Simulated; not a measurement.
# Te: structure types compared, part 2 of 4

Which of 2 starting structures gives the lowest energy for Te? Each is relaxed alike.

DFT PBEsol, scalar-relativistic, plane waves, PAW.

**3. The relaxation (candidate A)**

File input.yaml:

```yaml
crystal:
  lattice:
    - [3.130769, 0.0, 0.0]
    - [0.0, 4.742908, 0.0]
    - [0.0, 0.0, 8.985613]
  atoms:
    - { symbol: Te, position: [0.5, 0.545271, 0.760814] }
    - { symbol: Te, position: [0.5, 0.454729, 0.260814] }
    - { symbol: Te, position: [0.5, 0.987468, 0.009186] }
    - { symbol: Te, position: [0.5, 0.012532, 0.509186] }
basis:
  ecutwfc: 420
kpoints:
  mp_grid: { grid: [14, 10, 6] }
hamiltonian:
  xc: pbesol
scf:
  occupations: { method: gaussian, width: 0.1 }
output:
  forces: true
  stress: true
  eigenvalues: true
relax:
  adjacent_minimum: "off"
  f_tol: 0.01
  max_steps: 80
  cell: { stress_tol: 0.05 }
```

Output:

```text
Warning: RAYON_NUM_THREADS=1 ignored (pool sized by the plan → 1); use --threads N
Engine: dft, aarch64-unknown-linux-gnu
Pseudopotentials: kind: paw
Pseudopotential: Te, paw, valence charge 16, recommended cutoff 420 eV (normal), Te.paw
Functional definition: PBEsol
  exchange = pbesol_x
  correlation = pbesol_c
Crystal: 4 atoms, lattice volume = 133.427 Å³
Basis set: ecut = 420 eV, 2595 PW (Γ), exchange–correlation on 48×64×128 points (8 copies of the dense FFT grid, shifted against one another)
Bands: 39, of which v1, the nominal top of the filled ones, is band 32 counted from 1 (31 counted from 0)
Symmetry: 4 space group operations
Space group: Pmc21 (ITA 26), of the structure as read, at distance tolerance 5.1e-5 Å
k-points: 192 of 840 (time reversal used)
Non-local potential: Te, projectors of the file, l = 0: 2, l = 1: 2, l = 2: 2, l = 3: 2
PAW form: soft (Blöchl's): semilocal exchange-correlation on the pseudo side does not see the compensation charge
PAW frozen core: Te, regenerated for the run's functional, and the local potential with it (the file was generated under x = pbe(κ = 0.804, μ = 0.2195149727645171), c = pbe(β = 0.06672455060314922))
PAW one-centre angular grid: Te, 590 points (default); XC on 64 Gauss nodes
Initial density: superposition of atomic densities (neutral atoms: chi_scale 0, normalization atom), corrected by the library's trained network
Initial wavefunctions: pseudopotential atomic-orbital guess
Functional: x = pbesol(κ = 0.804, μ = 0.12345679012345678), c = pbesol(β = 0.046)
SCF iter   1: F=—  HF=-27605.859382 eV  |F-HF|=—  |Δ(HF+E_count)|=         —  Δρ=1.74e-3  dr2=2.58e-3  ethr=1.77e-3  ⟨swp⟩=7.9  Hψ=31858  notcnv=0  defer=7
preconditioner: auto → LDOS  [metal: Δε(μ)=0.025 eV  Ē_g=8.738 eV  σ=0.100 eV  W_gap=0.14  n_scr=26 (ndim 8)  ℏωp=15.7 eV  f_vac=0.027  D(μ)=1.91/eV (n_scr^D=10)  β→1.0]
SCF iter   2: F=—  HF=-27605.854964 eV  |F-HF|=—  |Δ(HF+E_count)|=   4.42e-3  Δρ=5.41e-4  dr2=3.29e-4  ethr=4.03e-6  ⟨swp⟩=2.9  Hψ=16019  notcnv=0  defer=10
SCF iter   3: F=—  HF=-27605.854810 eV  |F-HF|=—  |Δ(HF+E_count)|=   1.55e-4  Δρ=1.95e-4  dr2=6.09e-5  ethr=5.14e-7  ⟨swp⟩=2.0  Hψ=13344  notcnv=0  defer=10
SCF iter   4: F=—  HF=-27605.854814 eV  |F-HF|=—  |Δ(HF+E_count)|=   3.94e-6  Δρ=3.59e-5  dr2=1.83e-6  ethr=9.52e-8  ⟨swp⟩=2.0  Hψ=12831  notcnv=0  defer=10
iter 5 did not close the SCF: its close was put off for the readings that it lacked (scf_convergence_deferred on its scf_iter line)
SCF iter   5: F=-27605.854813 eV  HF=-27605.854813 eV  |F-HF|=1.19e-8  |Δ(HF+E_count)|=   6.72e-7  Δρ=7.18e-6  dr2=5.04e-8  ethr=2.85e-9  ⟨swp⟩=2.0  Hψ=13344  notcnv=0  defer=10
SCF iter   6: F=-27605.854813 eV  HF=-27605.854813 eV  |F-HF|=2.76e-10  |Δ(HF+E_count)|=   1.67e-9  Δρ=1.61e-6  dr2=4.20e-9  ethr=7.88e-11  ⟨swp⟩=8.1  Hψ=32803  notcnv=0
SCF 1 converged in 6 iterations: F = -27605.854813 eV  dr2 = 4.20e-9
relax step   1: F+E_penalty+E_count = -27605.85481298 eV  Δ(F+E_penalty+E_count) = +0.000e0 eV  max|allowed force component| = 2.257e-2 eV/Å  Δτ_max = 0.0000 Å  P = -2.482 GPa  Ω = 133.427 Å³  (6 SCF iters, dr2 threshold 1.00e-7 eV, accepted)
Crystal: 4 atoms, lattice volume = 122.502 Å³
Basis set: ecut = 420 eV, 2397 PW (Γ), exchange–correlation on 48×64×128 points (8 copies of the dense FFT grid, shifted against one another)
Initial density: handed on by an earlier stage of this run
Initial wavefunctions: those handed on with the density
iter 1 solved again at ethr=8.92e-6 eV; its pass at ethr=3.10e-3 eV (dr2=5.71e-3 eV) is discarded
SCF iter   1: F=—  HF=-27605.920291 eV  |F-HF|=—  |Δ(HF+E_count)|=         —  Δρ=1.71e-3  dr2=5.01e-3  ethr=8.92e-6  ⟨swp⟩=2.9  Hψ=44568  notcnv=0
preconditioner: auto → Kerker (q_TF=auto, 2.448 Å⁻¹)  [metal: Δε(μ)=0.030 eV  Ē_g=9.082 eV  σ=0.100 eV  W_gap=0.17  n_scr=22 (ndim 8)  ℏωp=16.4 eV  f_vac=0.010  D(μ)=1.77/eV (n_scr^D=10)]
SCF iter   2: F=—  HF=-27605.919606 eV  |F-HF|=—  |Δ(HF+E_count)|=   6.85e-4  Δρ=1.16e-3  dr2=2.52e-3  ethr=7.83e-6  ⟨swp⟩=1.0  Hψ=7488  notcnv=0
SCF iter   3: F=—  HF=-27605.919014 eV  |F-HF|=—  |Δ(HF+E_count)|=   5.92e-4  Δρ=2.55e-4  dr2=1.36e-4  ethr=3.93e-6  ⟨swp⟩=1.9  Hψ=8710  notcnv=0
SCF iter   4: F=—  HF=-27605.919048 eV  |F-HF|=—  |Δ(HF+E_count)|=   3.34e-5  Δρ=1.14e-4  dr2=1.63e-5  ethr=2.13e-7  ⟨swp⟩=2.0  Hψ=9750  notcnv=0
SCF iter   5: F=—  HF=-27605.919064 eV  |F-HF|=—  |Δ(HF+E_count)|=   1.65e-5  Δρ=1.84e-5  dr2=4.08e-7  ethr=2.54e-8  ⟨swp⟩=2.0  Hψ=9725  notcnv=0
SCF iter   6: F=-27605.919065 eV  HF=-27605.919065 eV  |F-HF|=2.91e-8  |Δ(HF+E_count)|=   8.72e-7  Δρ=4.10e-6  dr2=2.34e-8  ethr=6.25e-10  ⟨swp⟩=7.0  Hψ=30142  notcnv=0
SCF 2 converged in 6 iterations: F = -27605.919065 eV  dr2 = 2.34e-8
relax step   2: F+E_penalty+E_count = -27605.91906523 eV  Δ(F+E_penalty+E_count) = -6.425e-2 eV  max|allowed force component| = 2.375e-1 eV/Å  Δτ_max = 0.0175 Å  P = +1.919 GPa  Ω = 122.502 Å³  energy of the carried Pulay correction = +2.036e-3 eV  (6 SCF iters, dr2 threshold 4.00e-7 eV, accepted)
Crystal: 4 atoms, lattice volume = 125.879 Å³
Basis set: ecut = 420 eV, 2477 PW (Γ), exchange–correlation on 48×64×128 points (8 copies of the dense FFT grid, shifted against one another)
iter 1 solved again at ethr=1.71e-6 eV; its pass at ethr=3.10e-3 eV (dr2=1.09e-3 eV) is discarded
SCF iter   1: F=—  HF=-27605.949845 eV  |F-HF|=—  |Δ(HF+E_count)|=         —  Δρ=7.74e-4  dr2=9.95e-4  ethr=1.71e-6  ⟨swp⟩=2.0  Hψ=38797  notcnv=0
preconditioner: auto → LDOS  [metal: Δε(μ)=0.016 eV  Ē_g=8.949 eV  σ=0.100 eV  W_gap=0.09  n_scr=26 (ndim 8)  ℏωp=16.2 eV  f_vac=0.017  D(μ)=1.79/eV (n_scr^D=10)  β→1.0]
SCF iter   2: F=—  HF=-27605.949689 eV  |F-HF|=—  |Δ(HF+E_count)|=   1.56e-4  Δρ=3.19e-4  dr2=1.66e-4  ethr=1.56e-6  ⟨swp⟩=2.0  Hψ=12955  notcnv=0
SCF iter   3: F=—  HF=-27605.949658 eV  |F-HF|=—  |Δ(HF+E_count)|=   3.10e-5  Δρ=2.03e-4  dr2=6.61e-5  ethr=2.59e-7  ⟨swp⟩=2.0  Hψ=13652  notcnv=0
SCF iter   4: F=—  HF=-27605.949637 eV  |F-HF|=—  |Δ(HF+E_count)|=   2.16e-5  Δρ=6.92e-5  dr2=8.54e-6  ethr=1.03e-7  ⟨swp⟩=2.2  Hψ=13398  notcnv=0
SCF iter   5: F=—  HF=-27605.949633 eV  |F-HF|=—  |Δ(HF+E_count)|=   3.29e-6  Δρ=1.66e-5  dr2=5.05e-7  ethr=1.33e-8  ⟨swp⟩=2.0  Hψ=12952  notcnv=0
SCF iter   6: F=-27605.949633 eV  HF=-27605.949633 eV  |F-HF|=8.11e-9  |Δ(HF+E_count)|=   1.85e-7  Δρ=2.32e-6  dr2=9.36e-9  ethr=6.25e-10  ⟨swp⟩=7.1  Hψ=30598  notcnv=0
SCF 3 converged in 6 iterations: F = -27605.949633 eV  dr2 = 9.36e-9
relax step   3: F+E_penalty+E_count = -27605.94963314 eV  Δ(F+E_penalty+E_count) = -3.057e-2 eV  max|allowed force component| = 1.259e-1 eV/Å  Δτ_max = 0.0254 Å  P = +0.066 GPa  Ω = 125.879 Å³  energy of the carried Pulay correction = +1.375e-3 eV  (6 SCF iters, dr2 threshold 4.00e-7 eV, accepted)
Crystal: 4 atoms, lattice volume = 125.546 Å³
Basis set: ecut = 420 eV, 2469 PW (Γ), exchange–correlation on 48×64×128 points (8 copies of the dense FFT grid, shifted against one another)
iter 1 solved again at ethr=2.95e-6 eV; its pass at ethr=3.10e-3 eV (dr2=1.89e-3 eV) is discarded
SCF iter   1: F=—  HF=-27605.964831 eV  |F-HF|=—  |Δ(HF+E_count)|=         —  Δρ=1.31e-3  dr2=1.89e-3  ethr=2.95e-6  ⟨swp⟩=1.6  Hψ=41674  notcnv=0
preconditioner: auto → LDOS  [metal: Δε(μ)=0.011 eV  Ē_g=8.946 eV  σ=0.100 eV  W_gap=0.06  n_scr=22 (ndim 8)  ℏωp=16.2 eV  f_vac=0.015  D(μ)=1.90/eV (n_scr^D=10)  β→1.0]
SCF iter   2: F=—  HF=-27605.964716 eV  |F-HF|=—  |Δ(HF+E_count)|=   1.15e-4  Δρ=7.09e-4  dr2=8.87e-4  ethr=2.95e-6  ⟨swp⟩=2.0  Hψ=13609  notcnv=0
SCF iter   3: F=—  HF=-27605.964416 eV  |F-HF|=—  |Δ(HF+E_count)|=   3.00e-4  Δρ=2.01e-4  dr2=5.42e-5  ethr=1.39e-6  ⟨swp⟩=2.0  Hψ=13590  notcnv=0
SCF iter   4: F=—  HF=-27605.964405 eV  |F-HF|=—  |Δ(HF+E_count)|=   1.08e-5  Δρ=2.82e-5  dr2=6.75e-7  ethr=8.46e-8  ⟨swp⟩=2.0  Hψ=13548  notcnv=0
SCF iter   5: F=-27605.964405 eV  HF=-27605.964405 eV  |F-HF|=2.68e-8  |Δ(HF+E_count)|=   2.98e-7  Δρ=5.80e-6  dr2=4.79e-8  ethr=6.25e-10  ⟨swp⟩=7.8  Hψ=31481  notcnv=0
SCF 4 converged in 5 iterations: F = -27605.964405 eV  dr2 = 4.79e-8
relax step   4: F+E_penalty+E_count = -27605.96440542 eV  Δ(F+E_penalty+E_count) = -1.477e-2 eV  max|allowed force component| = 7.190e-2 eV/Å  Δτ_max = 0.0550 Å  P = -0.042 GPa  Ω = 125.546 Å³  energy of the carried Pulay correction = +1.439e-3 eV  (5 SCF iters, dr2 threshold 4.00e-7 eV, accepted)
Crystal: 4 atoms, lattice volume = 124.929 Å³
Basis set: ecut = 420 eV, 2457 PW (Γ), exchange–correlation on 48×64×128 points (8 copies of the dense FFT grid, shifted against one another)
iter 1 solved again at ethr=6.69e-6 eV; its pass at ethr=3.10e-3 eV (dr2=4.28e-3 eV) is discarded
SCF iter   1: F=—  HF=-27605.969752 eV  |F-HF|=—  |Δ(HF+E_count)|=         —  Δρ=1.95e-3  dr2=4.22e-3  ethr=6.69e-6  ⟨swp⟩=1.7  Hψ=41445  notcnv=0
preconditioner: auto → LDOS  [metal: Δε(μ)=0.015 eV  Ē_g=8.949 eV  σ=0.100 eV  W_gap=0.08  n_scr=30 (ndim 8)  ℏωp=16.3 eV  f_vac=0.014  D(μ)=1.95/eV (n_scr^D=10)  β→1.0]
SCF iter   2: F=—  HF=-27605.969397 eV  |F-HF|=—  |Δ(HF+E_count)|=   3.55e-4  Δρ=9.99e-4  dr2=1.74e-3  ethr=6.59e-6  ⟨swp⟩=2.0  Hψ=13630  notcnv=0
SCF iter   3: F=—  HF=-27605.968818 eV  |F-HF|=—  |Δ(HF+E_count)|=   5.79e-4  Δρ=3.13e-4  dr2=1.28e-4  ethr=2.71e-6  ⟨swp⟩=2.0  Hψ=13629  notcnv=0
SCF iter   4: F=—  HF=-27605.968783 eV  |F-HF|=—  |Δ(HF+E_count)|=   3.43e-5  Δρ=4.32e-5  dr2=1.61e-6  ethr=2.00e-7  ⟨swp⟩=2.0  Hψ=13626  notcnv=0
SCF iter   5: F=-27605.968784 eV  HF=-27605.968784 eV  |F-HF|=4.47e-9  |Δ(HF+E_count)|=   5.80e-7  Δρ=6.06e-6  dr2=3.33e-8  ethr=5.05e-10  ⟨swp⟩=8.2  Hψ=32261  notcnv=0
SCF 5 converged in 5 iterations: F = -27605.968784 eV  dr2 = 3.33e-8
relax step   5: F+E_penalty+E_count = -27605.96878379 eV  Δ(F+E_penalty+E_count) = -4.378e-3 eV  max|allowed force component| = 3.237e-2 eV/Å  Δτ_max = 0.0834 Å  P = +0.071 GPa  Ω = 124.929 Å³  energy of the carried Pulay correction = +1.558e-3 eV  (5 SCF iters, dr2 threshold 3.23e-7 eV, accepted)
Crystal: 4 atoms, lattice volume = 124.899 Å³
iter 1 solved again at ethr=8.51e-7 eV; its pass at ethr=3.10e-3 eV (dr2=5.45e-4 eV) is discarded
SCF iter   1: F=—  HF=-27605.973809 eV  |F-HF|=—  |Δ(HF+E_count)|=         —  Δρ=6.60e-4  dr2=5.08e-4  ethr=8.51e-7  ⟨swp⟩=2.3  Hψ=42296  notcnv=0
preconditioner: auto → LDOS  [metal: Δε(μ)=0.003 eV  Ē_g=8.953 eV  σ=0.100 eV  W_gap=0.02  n_scr=22 (ndim 8)  ℏωp=16.3 eV  f_vac=0.014  D(μ)=2.08/eV (n_scr^D=10)  β→1.0]
SCF iter   2: F=—  HF=-27605.973763 eV  |F-HF|=—  |Δ(HF+E_count)|=   4.51e-5  Δρ=3.39e-4  dr2=1.93e-4  ethr=7.94e-7  ⟨swp⟩=2.0  Hψ=13634  notcnv=0
SCF iter   3: F=—  HF=-27605.973708 eV  |F-HF|=—  |Δ(HF+E_count)|=   5.59e-5  Δρ=1.11e-4  dr2=1.61e-5  ethr=3.01e-7  ⟨swp⟩=2.0  Hψ=13634  notcnv=0
SCF iter   4: F=-27605.973702 eV  HF=-27605.973702 eV  |F-HF|=4.95e-8  |Δ(HF+E_count)|=   5.40e-6  Δρ=1.54e-5  dr2=2.28e-7  ethr=6.25e-10  ⟨swp⟩=6.6  Hψ=37459  notcnv=0
SCF 6 converged in 4 iterations: F = -27605.973702 eV  dr2 = 2.28e-7
relax step   6: F+E_penalty+E_count = -27605.97370218 eV  Δ(F+E_penalty+E_count) = -4.918e-3 eV  max|allowed force component| = 2.029e-3 eV/Å  Δτ_max = 0.0301 Å  P = +0.042 GPa  Ω = 124.899 Å³  energy of the carried Pulay correction = +1.564e-3 eV  (4 SCF iters, dr2 threshold 4.00e-7 eV, accepted)
Crystal: 4 atoms, lattice volume = 125.002 Å³
Basis set: ecut = 420 eV, 2465 PW (Γ), exchange–correlation on 48×64×128 points (8 copies of the dense FFT grid, shifted against one another)
iter 1 solved again at ethr=3.95e-8 eV; its pass at ethr=3.10e-3 eV (dr2=2.53e-5 eV) is discarded
SCF iter   1: F=—  HF=-27605.973794 eV  |F-HF|=—  |Δ(HF+E_count)|=         —  Δρ=1.31e-4  dr2=1.78e-5  ethr=3.95e-8  ⟨swp⟩=3.2  Hψ=39917  notcnv=0
preconditioner: auto → LDOS  [metal: Δε(μ)=0.007 eV  Ē_g=8.948 eV  σ=0.100 eV  W_gap=0.04  n_scr=26 (ndim 8)  ℏωp=16.3 eV  f_vac=0.014  D(μ)=2.00/eV (n_scr^D=10)  β→1.0]
SCF iter   2: F=—  HF=-27605.973794 eV  |F-HF|=—  |Δ(HF+E_count)|=   4.14e-7  Δρ=5.06e-5  dr2=4.00e-6  ethr=2.77e-8  ⟨swp⟩=2.1  Hψ=13456  notcnv=0
SCF iter   3: F=—  HF=-27605.973793 eV  |F-HF|=—  |Δ(HF+E_count)|=   1.19e-6  Δρ=2.06e-5  dr2=5.94e-7  ethr=6.25e-9  ⟨swp⟩=2.0  Hψ=13641  notcnv=0
SCF iter   4: F=-27605.973793 eV  HF=-27605.973793 eV  |F-HF|=7.24e-10  |Δ(HF+E_count)|=   2.12e-7  Δρ=2.76e-6  dr2=7.87e-9  ethr=5.58e-11  ⟨swp⟩=5.6  Hψ=35598  notcnv=0
SCF 7 converged in 4 iterations: F = -27605.973793 eV  dr2 = 7.87e-9
relax step   7: F+E_penalty+E_count = -27605.97379304 eV  Δ(F+E_penalty+E_count) = -9.086e-5 eV  max|allowed force component| = 3.949e-4 eV/Å  Δτ_max = 0.0034 Å  P = -0.012 GPa  Ω = 125.002 Å³  energy of the carried Pulay correction = +1.544e-3 eV  (4 SCF iters, dr2 threshold 3.57e-8 eV, accepted)
Basis set: ecut = 420 eV, 2465 PW (Γ), exchange–correlation on 48×60×120 points (8 copies of the dense FFT grid, shifted against one another)
Initial wavefunctions: pseudopotential atomic-orbital guess (no wavefunctions were taken with the density)
iter 1 solved again at ethr=1.07e-7 eV; its pass at ethr=3.10e-3 eV (dr2=6.87e-5 eV) is discarded
SCF iter   1: F=—  HF=-27605.972348 eV  |F-HF|=—  |Δ(HF+E_count)|=         —  Δρ=9.18e-5  dr2=8.98e-7  ethr=1.07e-7  ⟨swp⟩=3.5  Hψ=49531  notcnv=0
SCF iter   2: F=—  HF=-27605.972378 eV  |F-HF|=—  |Δ(HF+E_count)|=   2.96e-5  Δρ=1.50e-5  dr2=1.97e-7  ethr=1.40e-9  ⟨swp⟩=2.0  Hψ=13638  notcnv=0
SCF iter   3: F=—  HF=-27605.972377 eV  |F-HF|=—  |Δ(HF+E_count)|=   1.96e-7  Δρ=3.46e-6  dr2=8.99e-9  ethr=3.07e-10  ⟨swp⟩=2.0  Hψ=13638  notcnv=0
SCF iter   4: F=—  HF=-27605.972377 eV  |F-HF|=—  |Δ(HF+E_count)|=   3.26e-9  Δρ=5.36e-7  dr2=2.39e-10  ethr=1.40e-11  ⟨swp⟩=2.0  Hψ=13665  notcnv=0
SCF iter   5: F=-27605.972377 eV  HF=-27605.972377 eV  |F-HF|=0.00e0  |Δ(HF+E_count)|=  8.00e-11  Δρ=1.30e-7  dr2=1.65e-11  ethr=1.00e-12  ⟨swp⟩=7.7  Hψ=34093  notcnv=0
SCF 8 converged in 5 iterations: F = -27605.972377 eV  dr2 = 1.65e-11
relax step   8: F+E_penalty+E_count = -27605.97237737 eV  Δ(F+E_penalty+E_count) = +1.416e-3 eV  max|allowed force component| = 3.941e-4 eV/Å  Δτ_max = 0.0000 Å  P = -0.016 GPa  Ω = 125.002 Å³  stress off target by 2.04e-2 GPa  SCF on the basis re-selected at this cell (its energy is not comparable with the rows above)  (5 SCF iters)
basis re-selected at this cell: Δ(F+E_penalty+E_count) = +1.416e-3 eV, ΔP = -0.004 GPa vs the last step (what re-selecting the basis moved, of the pressure what is left beyond the Pulay correction that the steps carried, after the strain that the cell walked since its last selection, with what the two solves' SCF thresholds leave and, on support functions, any second-order correction that the steps lacked; it is no measure of the basis error at this ecutwfc). The dense FFT grid was sized anew with the basis: this SCF ran on 24×30×60 points, the steps before it on 24×32×64, so part of this shift can come from that change (see relax.cell in the input reference). This SCF's stress stands 2.04e-2 GPa from its target on what of the cell is left free (relax.cell.stress_tol is 5.00e-2 GPa) and its largest allowed force component is 3.94e-4 eV/Å (relax.f_tol is 1.00e-2 eV/Å): within both
SCF converged after 5 iterations
Free energy (F): -27605.972377 eV
Harris-Foulkes:  -27605.972377 eV  (|F-HF|=0.00e0)
Internal energy: -27605.962366 eV  (E = F + TS)
E sigma→0 (E₀):  -27605.967372 eV
Entropy (-TS):   -0.010011 eV (-2.503 meV/atom)
Fermi energy:    9.974981 eV
--- Per-component energies (eV) ---
  E_band       = -996.878345
  E_kinetic    = 722.921480
  E_local      = -4699.451939  (includes V_loc(G=0)·N_el)
  E_nonlocal   = -1232.508644
  E_hartree    = 3073.547259
  E_xc         = -494.041311
  E_vxc        = -417.213596  (∫ρ·V_xc dr)
  E_paw        = -18336.823989  (= ΣΔE_a)
  E_vpaw       = -1517.719489  (= ΣTr[D̂ρ^β])
  E_aug_tail   = -0.000588  (compensation charges beyond the density's cutoff)
  E_ewald      = -6641.103895
  E_core_change = 1.499261  (= ΣΔE_core)
  E_smearing   = -0.010011  (= −TS)
  E_closure    = -0.000000  (closes the sum)
  Σ components = -27605.972377   (vs F -27605.972377, Δ=0.00e0)
--- Forces (eV/Å), atoms counted from 1 ---
  atom   1  Te    -0.00000000    -0.00039414     0.00006890
  atom   2  Te    -0.00000000     0.00039414     0.00006890
  atom   3  Te     0.00000000    -0.00003283    -0.00006889
  atom   4  Te     0.00000000     0.00003283    -0.00006889
  max |Σ_I F_I| component: 1.28e-8 eV/Å
--- Stress (GPa, compression-positive) ---
       -0.012979      -0.000000       0.000000
       -0.000000      -0.020378      -0.000000
        0.000000      -0.000000      -0.014708
  P = ⅓ Tr σ = -0.0160 GPa (-0.160 kbar)
--- Band table (eV; the first three rows and the last of 192) ---
  k-point 0: bands = ["-27.4338", "-27.4307", "-27.4116", "-27.4116", "-27.4014", "-27.3928", "-27.3809", "-27.3809", "-27.3795", "-27.3795", "-27.3789", "-27.3766", "-27.3705", "-27.3705", "-27.3685", "-27.3685", "-27.3621", "-27.3620", "-27.3601", "-27.3242", "-4.0241", "-2.5347", "-2.5346", "-0.2228", "5.2739", "5.3385", "7.2567", "7.2568", "7.4248", "7.4249", "11.1319", "11.2045", "11.2323", "11.8108", "12.4268", "12.4268", "14.0591", "16.0230", "16.0675"]
  k-point 1: bands = ["-27.4320", "-27.4301", "-27.4165", "-27.4068", "-27.4008", "-27.3937", "-27.3934", "-27.3860", "-27.3786", "-27.3764", "-27.3759", "-27.3727", "-27.3706", "-27.3684", "-27.3664", "-27.3653", "-27.3626", "-27.3624", "-27.3604", "-27.3261", "-3.9802", "-2.9679", "-2.0541", "-0.3316", "5.3305", "5.4109", "6.6642", "6.8440", "7.9389", "8.0835", "10.9483", "10.9545", "11.1720", "11.9991", "12.0653", "12.8106", "13.9963", "15.8355", "16.1150"]
  k-point 2: bands = ["-27.4281", "-27.4266", "-27.4211", "-27.4068", "-27.4023", "-27.3989", "-27.3950", "-27.3908", "-27.3778", "-27.3756", "-27.3747", "-27.3726", "-27.3713", "-27.3663", "-27.3645", "-27.3644", "-27.3633", "-27.3612", "-27.3520", "-27.3317", "-3.8494", "-3.3377", "-1.5501", "-0.6309", "5.5000", "5.6170", "6.1702", "6.3458", "8.6957", "8.8089", "10.2956", "10.3311", "11.2908", "11.7462", "12.5470", "13.1910", "13.8153", "14.5309", "16.2792"]
  k-point 191: bands = ["-27.3964", "-27.3964", "-27.3962", "-27.3962", "-27.3887", "-27.3887", "-27.3884", "-27.3884", "-27.3802", "-27.3802", "-27.3801", "-27.3801", "-27.3791", "-27.3791", "-27.3790", "-27.3790", "-27.3316", "-27.3316", "-27.3315", "-27.3315", "-0.4942", "-0.4942", "-0.4913", "-0.4913", "5.1625", "5.1625", "5.1645", "5.1645", "6.3705", "6.3705", "6.3722", "6.3722", "12.2949", "12.2949", "12.2974", "12.2974", "12.8012", "12.8012", "12.8015"]
--- Relaxed structure (7 steps of the walk, 7 accepted, 1 SCFs on fresh bases) ---
  F+E_penalty+E_count = -27605.97237737 eV   max|allowed force component| = 3.941e-4 eV/Å   (the final SCF, on the basis selected at the relaxed cell)
  cell:  # Å, volume = 125.0019 Å³
    - [3.15731484924123, -2.1239756675553914e-33, -1.0092243927709445e-82]
    - [-3.21768267970387e-33, 4.463455349803063, -1.8898002546266694e-17]
    - [-2.89657263873499e-82, -3.5802958301904044e-17, 8.87007752709043]
  atoms:
    - { symbol: Te, position: [0.5, 0.5001697214562515, 0.759999075441045] }
    - { symbol: Te, position: [0.5, 0.49983027854374856, 0.2599990754410451] }
    - { symbol: Te, position: [0.5, 1.0000141926645396, 0.010000924558954967] }
    - { symbol: Te, position: [0.5, -1.4192664539644212e-5, 0.5100009245589551] }
```

It took 14 min on 1 thread of an Arm CPU, shared host; peak memory 0.92 GiB.

Step by step:

| step | energy from step 1 (eV/cell) | largest force component (eV/Å) | pressure (GPa) | volume (Å³) |
| --- | --- | --- | --- | --- |
| 1 | 0.0000 | 0.0226 | -2.48 | 133.43 |
| 2 | -0.0643 | 0.2375 | 1.92 | 122.50 |
| 3 | -0.0948 | 0.1259 | 0.07 | 125.88 |
| 4 | -0.1096 | 0.0719 | -0.04 | 125.55 |
| 5 | -0.1140 | 0.0324 | 0.07 | 124.93 |
| 6 | -0.1189 | 0.0020 | 0.04 | 124.90 |
| 7 | -0.1190 | 0.0004 | -0.01 | 125.00 |
| 8 | -0.1176 | 0.0004 | -0.02 | 125.00 |

Step 1 is the start. Step 8 repeats the geometry before it on a plane-wave basis chosen anew for that cell, so its energy need not be comparable with the rows above.

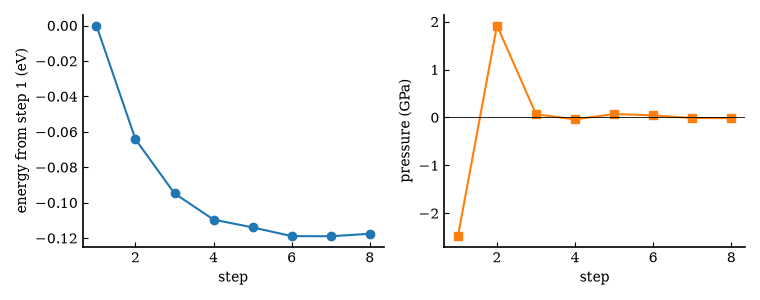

Energy and pressure along the relaxation.

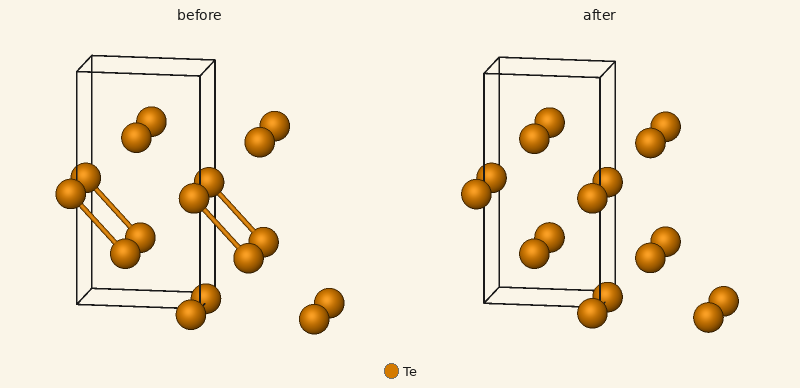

Before and after, at one scale.

|  | before | after | change |
| --- | --- | --- | --- |
| a (Å) | 3.131 | 3.157 | +0.8 % |
| b (Å) | 4.743 | 4.463 | -5.9 % |
| c (Å) | 8.986 | 8.870 | -1.3 % |
| volume (Å³/atom) | 33.36 | 31.25 | -6.3 % |
| shortest distance (Å) | 3.063 | 3.146 | +2.7 % |
| space group (0.01 Å) | Pmc2_1 | Cmmm | changed |

(Continued in part 3 of 4.)
